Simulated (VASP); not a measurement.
# Bands of NbB₂ along high-symmetry lines

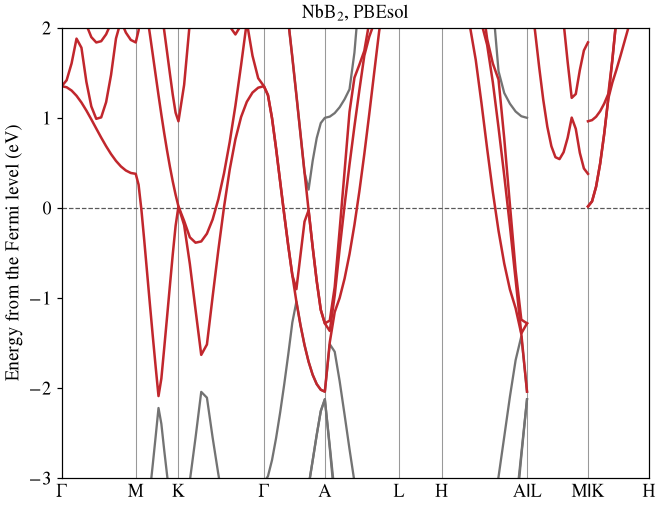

NbB₂ (space group P6/mmm, No. 191), with a = 3.068 Å and c = 3.226 Å. These bands were calculated in VASP with the PBEsol functional (11 × 11 × 9 k-points). Zero is the Fermi level.

Three bands cross the Fermi level on these lines, so there is no gap. The lowest of them runs from −2.09 eV between K and M (about 47 % of the way from K) to 2.50 eV between L and H (about 47 % of the way from L). Another, higher up, runs from −1.40 eV between A and H (about 7 % of the way from A) to 5.06 eV at H.

The run (VASP, SCF and bands, PBEsol, NbB2, 3 atoms, k-mesh 11×11×9, cutoff 420 eV) took 12 s on 4 MPI ranks of Intel Xeon Platinum 8488C (Sapphire Rapids), shared host.
